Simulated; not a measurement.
# C₂H₆OZn: one molecule under many settings

Aim: run C₂H₆OZn under a spread of inputs, and see what each costs and gives.

Method: the settings change from run to run; program: unnamed code, Gaussian basis.

### 1 The molecule

The structure was relaxed beforehand with PBE0-D4 in a triple-zeta def2 set.

SMILES `CO[CH2][ZnH]`, 10 atoms, charge 0, spin multiplicity 1.

Atoms are counted from 1 here; the program's logs count them from 0.

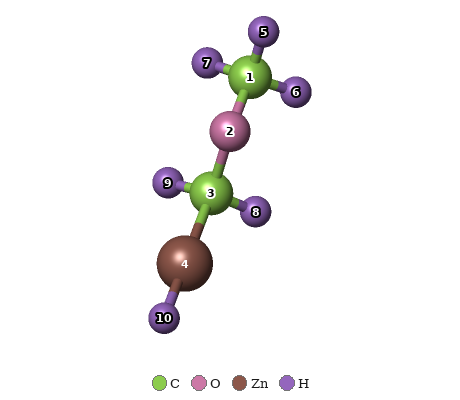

The structure; carbon green, oxygen pink, zinc brown, hydrogen purple; atoms are numbered from 1 in the order of the file.

### 2 HSE06/aug-cc-pVDZ

Options: the search for lower states set to light.

in.yaml reads:

```yaml
crystal:
  periodic: [false, false, false]
  atoms:
    - {symbol: C, position_ang: [-0.778691, 1.010622, 1.021982]}
    - {symbol: O, position_ang: [-0.365595, -0.247187, 0.565263]}
    - {symbol: C, position_ang: [0.426959, -0.163349, -0.606494]}
    - {symbol: Zn, position_ang: [0.918134, -1.996769, -1.109924]}
    - {symbol: H, position_ang: [-1.379432, 0.860924, 1.920831]}
    - {symbol: H, position_ang: [0.081726, 1.649351, 1.268582]}
    - {symbol: H, position_ang: [-1.386515, 1.530695, 0.267545]}
    - {symbol: H, position_ang: [1.318944, 0.457478, -0.421402]}
    - {symbol: H, position_ang: [-0.132699, 0.340428, -1.411672]}
    - {symbol: H, position_ang: [1.297169, -3.442194, -1.494703]}
basis:
  gaussian: {orbitals: aug-cc-pVDZ}
hamiltonian: {xc: {name: HSE06}}
scf: {lower_state_search: light}
output: {forces: true}
```

The run is started by

```sh
$ dft run in.yaml --threads 4 --pin off --events-out ev --progress --plain --max-ram 10444MiB
```

The log of the run:

```text
Functional definition: HSE06
  name "HSE06"
  cite "Heyd, Scuseria & Ernzerhof, J. Chem. Phys. 118, 8207 (2003) doi:10.1063/1.1564060"
  cite "Krukau, Vydrov, Izmaylov & Scuseria, J. Chem. Phys. 125, 224106 (2006) doi:10.1063/1.2404663"
  cite "Heyd & Scuseria, J. Chem. Phys. 120, 7274 (2004) doi:10.1063/1.1668634"
  cite "Ernzerhof & Perdew, J. Chem. Phys. 109, 3313 (1998) doi:10.1063/1.476928"
  cite "Perdew, Burke & Ernzerhof, Phys. Rev. Lett. 77, 3865 (1996) doi:10.1103/PhysRevLett.77.3865"
  parent pbe
  parameter a = 0.25
  parameter omega = 0.11/bohr
  # The whole range is PBE's own exchange, as in plane waves. The composition of these papers is wPBEh.
  exchange = pbe_x - a*pbe_x_sr(omega) + a*exact_x_sr(omega)
  correlation = pbe_c
1815 factors; integrals over basis functions are off by at most 9.5e-4 eV
211 factors; integrals over basis functions are off by at most 5.2e-6 eV
mean field evaluation 1: about -52617.9004 eV, gradient 6.6e1 eV
mean field evaluation 2: about -52602.9586 eV, gradient 1.1e2 eV
mean field evaluation 4: about -52627.0260 eV, gradient 6.2e0 eV
mean field evaluation 8: about -52627.1173 eV, gradient 5.8e-1 eV
mean field evaluation 16: about -52627.1179 eV, gradient 1.6e-5 eV
mean field -52627.11788651 eV, -1934.0109103876 hartree, gradient 1.7e-5 eV, S^2 0.000000; 0 other end points of the search recorded, 0 dependent functions left out
the calculation of the forces begins
reference -52627.11795910 eV, -1934.0109130552 hartree; 28, 28 occupied and 154, 154 virtual orbitals, 1815 factors
Total energy: -52627.11795910 eV, -1934.0109130552 hartree
Atom 0 at    -0.778691     1.010622     1.021982 Å, force    -0.012854     0.046085     0.013815 eV/Å
Atom 1 at    -0.365595    -0.247187     0.565263 Å, force    -0.044574    -0.179979     0.086377 eV/Å
Atom 2 at     0.426959    -0.163349    -0.606494 Å, force     0.071451    -0.227560    -0.077950 eV/Å
Atom 3 at     0.918134    -1.996769    -1.109924 Å, force    -0.002071    -0.007101     0.004154 eV/Å
Atom 4 at    -1.379432     0.860924     1.920831 Å, force    -0.114097    -0.038848     0.171930 eV/Å
Atom 5 at     0.081726     1.649351     1.268582 Å, force     0.159587     0.106677     0.044603 eV/Å
Atom 6 at    -1.386515     1.530695     0.267545 Å, force    -0.110300     0.084706    -0.139703 eV/Å
Atom 7 at     1.318944     0.457478    -0.421402 Å, force     0.164748     0.127257     0.047316 eV/Å
Atom 8 at    -0.132699     0.340428    -1.411672 Å, force    -0.117040     0.104653    -0.144770 eV/Å
Atom 9 at     1.297169    -3.442194    -1.494703 Å, force     0.005149    -0.015890    -0.005771 eV/Å
Dipole moment:     0.041066     0.266350    -0.091746 e Å
```

Wall time 4.4 s (4 threads of Arm Neoverse V2, shared host); peak memory 0.63 GiB.

Largest force 0.251 eV/Å, dipole 1.37 D.

### 3 r2SCAN0/aug-cc-pVDZ

Set apart from the defaults: a point charge of -1.00 e beside it, D4 dispersion, high accuracy.

in.yaml, as its differences from that of step 2:

```diff
@@ -14,5 +14,4 @@
 basis:
-  gaussian: {orbitals: aug-cc-pVDZ}
-hamiltonian: {xc: {name: HSE06}}
-scf: {lower_state_search: light}
-output: {forces: true}
+  gaussian: {orbitals: aug-cc-pVDZ, point_charges: [{charge: -1.00, position_ang: [6.224, 0.256, 0.774]}]}
+hamiltonian: {xc: {name: r2SCAN0}, dispersion: d4}
+accuracy: high
```

The command is unchanged.

The log of the run:

```text
Functional definition: r2SCAN0
  name "r2SCAN0"
  cite "Bursch, Neugebauer, Ehlert & Grimme, J. Chem. Phys. 156, 134105 (2022) doi:10.1063/5.0086040"
  cite "Furness, Kaplan, Ning, Perdew & Sun, J. Phys. Chem. Lett. 11, 8208 (2020) doi:10.1021/acs.jpclett.0c02405"
  cite "Furness, Kaplan, Ning, Perdew & Sun, J. Phys. Chem. Lett. 11, 9248 (2020) doi:10.1021/acs.jpclett.0c03077"
  parent r2scan
  parameter a = 0.25
  parameter k0 = 0.174
  parameter k1 = 0.065
  parameter a1 = 4.9479
  exchange = (1 - a)*r2scan_x(k0 = k0, k1 = k1, a1 = a1) + a*exact_x
  correlation = r2scan_c
3669 factors; integrals over basis functions are off by at most 4.4e-9 eV
mean field evaluation 1: about -52627.3685 eV, gradient 5.9e1 eV
mean field evaluation 2: about -52621.6486 eV, gradient 8.7e1 eV
mean field evaluation 4: about -52634.6240 eV, gradient 3.7e0 eV
mean field evaluation 8: about -52634.7670 eV, gradient 3.5e-1 eV
mean field evaluation 16: about -52634.7672 eV, gradient 4.6e-5 eV
mean field -52634.76719459 eV, -1934.2920172747 hartree, gradient 2.9e-8 eV, S^2 0.000000; 0 other end points of the search recorded, 0 dependent functions left out
reference -52634.76719676 eV, -1934.2920173542 hartree; 28, 28 occupied and 154, 154 virtual orbitals, 3669 factors
Total energy: -52634.81305974 eV, -1934.2937027879 hartree
```

Run time: 14 s. Hardware: 4 threads of Arm Neoverse V2, shared host; peak memory 1.2 GiB.

### 4 wB97X-V/cc-pVDZ

Options: high accuracy.

in.yaml, as its differences from that of step 3:

```diff
@@ -14,4 +14,5 @@
 basis:
-  gaussian: {orbitals: aug-cc-pVDZ, point_charges: [{charge: -1.00, position_ang: [6.224, 0.256, 0.774]}]}
-hamiltonian: {xc: {name: r2SCAN0}, dispersion: d4}
+  gaussian: {orbitals: cc-pVDZ}
+hamiltonian: {xc: {name: wB97X-V}}
 accuracy: high
+output: {forces: true}
```

The command is unchanged.

The log of the run:

```text
Functional definition: wB97X-V
  name "wB97X-V"
  cite "Mardirossian & Head-Gordon, Phys. Chem. Chem. Phys. 16, 9904 (2014) doi:10.1039/C3CP54374A"
  cite "Becke, J. Chem. Phys. 107, 8554 (1997) doi:10.1063/1.475007"
  cite "Vydrov & Van Voorhis, J. Chem. Phys. 133, 244103 (2010) doi:10.1063/1.3521275"
  parameter omega = 0.3/bohr
  parameter cx = 0.167
  parameter cx1 = 0.603
  parameter cx2 = 1.194
  parameter css0 = 0.556
  parameter css1 = -0.257
  parameter cos0 = 1.219
  parameter cos1 = -1.850
  parameter b = 6.0
  parameter c = 0.01
  exchange = spin_sum(e_x_unif_sr(omega)*poly(b97_u_x, 1 - cx, cx1, cx2)) + cx*exact_x_sr(omega) + exact_x_lr(omega)
  correlation = spin_sum(e_c_pw_same_spin*poly(b97_u_same, css0, css1))
      + integral(e_c_pw_opposite_spin*poly(b97_u_opposite, cos0, cos1)) + vv10(b, c)
2726 factors; integrals over basis functions are off by at most 4.2e-9 eV
407 factors; integrals over basis functions are off by at most 2.3e-9 eV
mean field evaluation 1: about -52629.6539 eV, gradient 4.1e1 eV
mean field evaluation 2: about -52629.8879 eV, gradient 5.1e1 eV
mean field evaluation 4: about -52632.5599 eV, gradient 2.3e0 eV
mean field evaluation 8: about -52632.7571 eV, gradient 2.0e-1 eV
mean field evaluation 16: about -52632.7572 eV, gradient 6.6e-5 eV
mean field -52632.75719202 eV, -1934.2181510424 hartree, gradient 9.7e-8 eV, S^2 0.000000; 0 other end points of the search recorded, 0 dependent functions left out
the calculation of the forces begins
reference -52632.75719178 eV, -1934.2181510339 hartree; 28, 28 occupied and 87, 87 virtual orbitals, 2726 factors
Total energy: -52632.75719178 eV, -1934.2181510339 hartree
Atom 0 at    -0.778691     1.010622     1.021982 Å, force     0.035441    -0.073084    -0.042859 eV/Å
Atom 1 at    -0.365595    -0.247187     0.565263 Å, force    -0.113660    -0.350474     0.207819 eV/Å
Atom 2 at     0.426959    -0.163349    -0.606494 Å, force     0.121634    -0.376515    -0.133919 eV/Å
Atom 3 at     0.918134    -1.996769    -1.109924 Å, force    -0.030679    -0.005096     0.045868 eV/Å
Atom 4 at    -1.379432     0.860924     1.920831 Å, force    -0.185772    -0.043449     0.277593 eV/Å
Atom 5 at     0.081726     1.649351     1.268582 Å, force     0.256121     0.217214     0.078325 eV/Å
Atom 6 at    -1.386515     1.530695     0.267545 Å, force    -0.188376     0.181139    -0.225040 eV/Å
Atom 7 at     1.318944     0.457478    -0.421402 Å, force     0.284486     0.224075     0.051203 eV/Å
Atom 8 at    -0.132699     0.340428    -1.411672 Å, force    -0.174220     0.187198    -0.261571 eV/Å
Atom 9 at     1.297169    -3.442194    -1.494703 Å, force    -0.004976     0.038990     0.002581 eV/Å
Dipole moment:     0.039472     0.274870    -0.090418 e Å
```

Wall time 30 s (4 threads of Arm Neoverse V2, shared host); peak memory 0.78 GiB.

Largest force 0.423 eV/Å, dipole 1.40 D.

### 5 wB97X-V/6-31G*

in.yaml, as its differences from that of step 4:

```diff
@@ -14,5 +14,4 @@
 basis:
-  gaussian: {orbitals: cc-pVDZ}
+  gaussian: {orbitals: "6-31G*"}
 hamiltonian: {xc: {name: wB97X-V}}
-accuracy: high
 output: {forces: true}
```

Same command.

The log of the run:

```text
Functional definition: wB97X-V
  name "wB97X-V"
  cite "Mardirossian & Head-Gordon, Phys. Chem. Chem. Phys. 16, 9904 (2014) doi:10.1039/C3CP54374A"
  cite "Becke, J. Chem. Phys. 107, 8554 (1997) doi:10.1063/1.475007"
  cite "Vydrov & Van Voorhis, J. Chem. Phys. 133, 244103 (2010) doi:10.1063/1.3521275"
  parameter omega = 0.3/bohr
  parameter cx = 0.167
  parameter cx1 = 0.603
  parameter cx2 = 1.194
  parameter css0 = 0.556
  parameter css1 = -0.257
  parameter cos0 = 1.219
  parameter cos1 = -1.850
  parameter b = 6.0
  parameter c = 0.01
  exchange = spin_sum(e_x_unif_sr(omega)*poly(b97_u_x, 1 - cx, cx1, cx2)) + cx*exact_x_sr(omega) + exact_x_lr(omega)
  correlation = spin_sum(e_c_pw_same_spin*poly(b97_u_same, css0, css1))
      + integral(e_c_pw_opposite_spin*poly(b97_u_opposite, cos0, cos1)) + vv10(b, c)
933 factors; integrals over basis functions are off by at most 7.2e-4 eV
216 factors; integrals over basis functions are off by at most 2.4e-5 eV
mean field evaluation 1: about -52619.5597 eV, gradient 3.8e1 eV
mean field evaluation 2: about -52620.1967 eV, gradient 3.9e1 eV
mean field evaluation 4: about -52622.2444 eV, gradient 1.6e0 eV
mean field evaluation 8: about -52622.4084 eV, gradient 1.2e-1 eV
mean field evaluation 16: about -52622.4085 eV, gradient 1.1e-4 eV
mean field -52622.40849632 eV, -1933.8378434900 hartree, gradient 2.5e-5 eV, S^2 0.000000; 0 other end points of the search recorded, 0 dependent functions left out
the calculation of the forces begins
reference -52622.40849416 eV, -1933.8378434107 hartree; 28, 28 occupied and 65, 65 virtual orbitals, 933 factors
Total energy: -52622.40849416 eV, -1933.8378434107 hartree
Atom 0 at    -0.778691     1.010622     1.021982 Å, force    -0.009329     0.115347     0.000488 eV/Å
Atom 1 at    -0.365595    -0.247187     0.565263 Å, force    -0.092456    -0.304526     0.171301 eV/Å
Atom 2 at     0.426959    -0.163349    -0.606494 Å, force     0.353963    -0.805537    -0.423832 eV/Å
Atom 3 at     0.918134    -1.996769    -1.109924 Å, force    -0.155749     0.483200     0.171514 eV/Å
Atom 4 at    -1.379432     0.860924     1.920831 Å, force    -0.074845    -0.032498     0.113597 eV/Å
Atom 5 at     0.081726     1.649351     1.268582 Å, force     0.109083     0.090742     0.030133 eV/Å
Atom 6 at    -1.386515     1.530695     0.267545 Å, force    -0.076976     0.075537    -0.097048 eV/Å
Atom 7 at     1.318944     0.457478    -0.421402 Å, force     0.061799     0.142268     0.048990 eV/Å
Atom 8 at    -0.132699     0.340428    -1.411672 Å, force    -0.083306     0.130693    -0.049847 eV/Å
Atom 9 at     1.297169    -3.442194    -1.494703 Å, force    -0.032182     0.104772     0.034706 eV/Å
Dipole moment:     0.050708     0.276554    -0.107092 e Å
```

Wall time 4.3 s (4 threads of Arm Neoverse V2, shared host).

Largest force 0.977 eV/Å, dipole 1.45 D.

### 6 PBEsol/def2-TZVPD

Set apart from the defaults: density fitting with def2-universal-jkfit, D4 dispersion, high accuracy.

in.yaml, as its differences from that of step 5:

```diff
@@ -14,4 +14,5 @@
 basis:
-  gaussian: {orbitals: "6-31G*"}
-hamiltonian: {xc: {name: wB97X-V}}
+  gaussian: {orbitals: def2-TZVPD, fitting: {mean_field: def2-universal-jkfit}}
+hamiltonian: {xc: {name: PBEsol}, dispersion: d4}
+accuracy: high
 output: {forces: true}
```

Launched as before.

The log of the run:

```text
Functional definition: PBEsol
  name "PBEsol"
  cite "Perdew et al., Phys. Rev. Lett. 100, 136406 (2008) doi:10.1103/PhysRevLett.100.136406"
  cite "Perdew, Burke & Ernzerhof, Phys. Rev. Lett. 77, 3865 (1996) doi:10.1103/PhysRevLett.77.3865"
  parent pbesol
  exchange = pbesol_x
  correlation = pbesol_c
599 factors; integrals over basis functions are off by at most 8.8e-1 eV
mean field evaluation 1: about -52558.0714 eV, gradient 9.4e1 eV
mean field evaluation 2: about -52369.3938 eV, gradient 2.7e2 eV
mean field evaluation 4: about -52572.2448 eV, gradient 1.3e1 eV
mean field evaluation 8: about -52572.5894 eV, gradient 2.9e-1 eV
mean field evaluation 16: about -52572.5905 eV, gradient 3.7e-5 eV
mean field -52572.59046485 eV, -1932.0070646015 hartree, gradient 5.7e-8 eV, S^2 0.000000; 0 other end points of the search recorded, 0 dependent functions left out
the calculation of the forces begins
reference -52572.59046976 eV, -1932.0070647821 hartree; 28, 28 occupied and 191, 191 virtual orbitals, 599 factors
Total energy: -52572.64288255 eV, -1932.0089909163 hartree
Atom 0 at    -0.778691     1.010622     1.021982 Å, force     0.048056    -0.086757    -0.059805 eV/Å
Atom 1 at    -0.365595    -0.247187     0.565263 Å, force    -0.027141    -0.332898     0.078951 eV/Å
Atom 2 at     0.426959    -0.163349    -0.606494 Å, force    -0.024106    -0.434343     0.086540 eV/Å
Atom 3 at     0.918134    -1.996769    -1.109924 Å, force    -0.012063     0.105775     0.005468 eV/Å
Atom 4 at    -1.379432     0.860924     1.920831 Å, force    -0.188165    -0.050090     0.281898 eV/Å
Atom 5 at     0.081726     1.649351     1.268582 Å, force     0.289009     0.220919     0.078205 eV/Å
Atom 6 at    -1.386515     1.530695     0.267545 Å, force    -0.200478     0.181217    -0.255806 eV/Å
Atom 7 at     1.318944     0.457478    -0.421402 Å, force     0.316153     0.184107     0.049673 eV/Å
Atom 8 at    -0.132699     0.340428    -1.411672 Å, force    -0.179773     0.144215    -0.288510 eV/Å
Atom 9 at     1.297169    -3.442194    -1.494703 Å, force    -0.021493     0.067854     0.023385 eV/Å
Dipole moment:     0.032092     0.259468    -0.077770 e Å
```

It took 4.1 s on 4 threads of Arm Neoverse V2, shared host.

Largest force 0.444 eV/Å, dipole 1.31 D.

### 7 B2GP-PLYP/cc-pVDZ

Options: high accuracy.

in.yaml, as its differences from that of step 6:

```diff
@@ -14,4 +14,4 @@
 basis:
-  gaussian: {orbitals: def2-TZVPD, fitting: {mean_field: def2-universal-jkfit}}
-hamiltonian: {xc: {name: PBEsol}, dispersion: d4}
+  gaussian: {orbitals: cc-pVDZ}
+hamiltonian: {xc: {name: B2GP-PLYP}}
 accuracy: high
```

The command is unchanged.

The log of the run:

```text
Functional definition: B2GP-PLYP
  name "B2GP-PLYP"
  cite "Karton, Tarnopolsky, Lamère, Schatz & Martin, J. Phys. Chem. A 112, 12868 (2008) doi:10.1021/jp801805p"
  cite "Becke, Phys. Rev. A 38, 3098 (1988) doi:10.1103/PhysRevA.38.3098"
  cite "Lee, Yang & Parr, Phys. Rev. B 37, 785 (1988) doi:10.1103/PhysRevB.37.785"
  parameter a = 0.65
  parameter c = 0.36
  exchange = (1 - a)*b88_x + a*exact_x
  correlation = (1 - c)*lyp_c + c*(mp2_os + mp2_ss)
2726 factors; integrals over basis functions are off by at most 4.2e-9 eV
mean field evaluation 1: about -52608.7354 eV, gradient 3.4e1 eV
mean field evaluation 2: about -52608.8596 eV, gradient 3.4e1 eV
mean field evaluation 4: about -52611.3744 eV, gradient 6.7e0 eV
mean field evaluation 8: about -52611.4167 eV, gradient 6.5e-1 eV
mean field evaluation 16: about -52611.4173 eV, gradient 9.6e-5 eV
mean field -52611.41729580 eV, -1933.4339243213 hartree, gradient 2.7e-8 eV, S^2 0.000000; 0 other end points of the search recorded, 0 dependent functions left out
8 core orbitals not correlated: weight in the atoms' cores, before any rotation towards them, 1.000 or more for the frozen orbitals, at most 0.000 for the correlated occupied ones
reference -52611.41731695 eV, -1933.4339250986 hartree; 20, 20 occupied and 87, 87 virtual orbitals, 2726 factors
second order -34.79654049 eV of doubles, -0.00000000 eV of singles
the calculation of the forces begins
Total energy: -52623.94407153 eV, -1933.8942748384 hartree
Atom 0 at    -0.778691     1.010622     1.021982 Å, force     0.020252     0.005608    -0.029904 eV/Å
Atom 1 at    -0.365595    -0.247187     0.565263 Å, force    -0.107452    -0.374745     0.201601 eV/Å
Atom 2 at     0.426959    -0.163349    -0.606494 Å, force     0.106663    -0.187433    -0.134328 eV/Å
Atom 3 at     0.918134    -1.996769    -1.109924 Å, force     0.011747    -0.167473     0.002869 eV/Å
Atom 4 at    -1.379432     0.860924     1.920831 Å, force    -0.124422    -0.032983     0.186368 eV/Å
Atom 5 at     0.081726     1.649351     1.268582 Å, force     0.165204     0.160080     0.051782 eV/Å
Atom 6 at    -1.386515     1.530695     0.267545 Å, force    -0.124834     0.136486    -0.146277 eV/Å
Atom 7 at     1.318944     0.457478    -0.421402 Å, force     0.209720     0.157757     0.024303 eV/Å
Atom 8 at    -0.132699     0.340428    -1.411672 Å, force    -0.115192     0.131670    -0.197201 eV/Å
Atom 9 at     1.297169    -3.442194    -1.494703 Å, force    -0.041687     0.171034     0.040787 eV/Å
Dipole moment:     0.036808     0.277147    -0.086781 e Å
```

It took 15 s on 4 threads of Arm Neoverse V2, shared host; peak memory 0.65 GiB.

Largest force 0.439 eV/Å, dipole 1.41 D.

### 8 PBEsol/STO-3G

Set apart from the defaults: unrestricted orbitals.

in.yaml, as its differences from that of step 7:

```diff
@@ -14,5 +14,5 @@
 basis:
-  gaussian: {orbitals: cc-pVDZ}
-hamiltonian: {xc: {name: B2GP-PLYP}}
-accuracy: high
+  gaussian: {orbitals: STO-3G}
+magnetization: {spin_polarized: true, initial_magnetization: 0}
+hamiltonian: {xc: {name: PBEsol}}
 output: {forces: true}
```

Launched as before.

The log of the run:

```text
Functional definition: PBEsol
  name "PBEsol"
  cite "Perdew et al., Phys. Rev. Lett. 100, 136406 (2008) doi:10.1103/PhysRevLett.100.136406"
  cite "Perdew, Burke & Ernzerhof, Phys. Rev. Lett. 77, 3865 (1996) doi:10.1103/PhysRevLett.77.3865"
  parent pbesol
  exchange = pbesol_x
  correlation = pbesol_c
458 factors; integrals over basis functions are off by at most 5.1e-4 eV
mean field evaluation 1: about -51030.5467 eV, gradient 1.7e2 eV
mean field evaluation 2: about -51278.7452 eV, gradient 1.6e2 eV
mean field evaluation 4: about -51304.0604 eV, gradient 3.7e2 eV
mean field evaluation 8: about -51649.7247 eV, gradient 1.2e2 eV
mean field evaluation 16: about -51944.2052 eV, gradient 3.3e1 eV
mean field evaluation 32: about -51948.8220 eV, gradient 4.7e-2 eV
mean field evaluation 64: about -51922.7765 eV, gradient 5.9e1 eV
mean field evaluation 96: about -51948.8266 eV, gradient 1.4e-1 eV
mean field evaluation 128: about -51948.8190 eV, gradient 1.1e0 eV
mean field evaluation 160: about -51942.6275 eV, gradient 1.8e1 eV
mean field evaluation 192: about -51948.7089 eV, gradient 6.7e-1 eV
mean field evaluation 224: about -51948.8130 eV, gradient 1.1e-8 eV
mean field evaluation 256: about -51928.5864 eV, gradient 4.3e1 eV
mean field evaluation 288: about -51948.8199 eV, gradient 1.9e-1 eV
mean field evaluation 320: about -51948.4198 eV, gradient 5.8e0 eV
mean field evaluation 352: about -51948.7729 eV, gradient 3.4e-1 eV
mean field evaluation 384: about -51946.5377 eV, gradient 1.8e1 eV
mean field evaluation 416: about -51948.8275 eV, gradient 4.1e-2 eV
mean field -51948.82971575 eV, -1909.0842798725 hartree, gradient 3.1e-6 eV, S^2 1.181799; 20 other end points of the search recorded, 0 dependent functions left out
the calculation of the forces begins
reference -51948.82974060 eV, -1909.0842807854 hartree; 28, 28 occupied and 11, 11 virtual orbitals, 458 factors
Total energy: -51948.82974060 eV, -1909.0842807854 hartree
Atom 0 at    -0.778691     1.010622     1.021982 Å, force     0.031218     1.243449    -0.192413 eV/Å
Atom 1 at    -0.365595    -0.247187     0.565263 Å, force    -0.769699    -3.055942     1.489802 eV/Å
Atom 2 at     0.426959    -0.163349    -0.606494 Å, force     1.261838    -3.454507    -1.441797 eV/Å
Atom 3 at     0.918134    -1.996769    -1.109924 Å, force     0.123388     0.241827    -0.209232 eV/Å
Atom 4 at    -1.379432     0.860924     1.920831 Å, force    -0.443974    -0.089900     0.661767 eV/Å
Atom 5 at     0.081726     1.649351     1.268582 Å, force     0.490869     0.769389     0.264901 eV/Å
Atom 6 at    -1.386515     1.530695     0.267545 Å, force    -0.506289     0.688636    -0.415325 eV/Å
Atom 7 at     1.318944     0.457478    -0.421402 Å, force     0.830586     0.379074    -0.125182 eV/Å
Atom 8 at    -0.132699     0.340428    -1.411672 Å, force    -0.223631     0.294079    -0.844230 eV/Å
Atom 9 at     1.297169    -3.442194    -1.494703 Å, force    -0.794307     2.983896     0.811709 eV/Å
Dipole moment:     0.059120     0.189134    -0.109037 e Å
```

Run time: 25 s. Hardware: 4 threads of Arm Neoverse V2, shared host.

Largest force 3.950 eV/Å, dipole 1.09 D, ⟨S²⟩ 1.182. The spin excess of 1.18 shows a contaminated determinant.

[end of part 1 of 2]
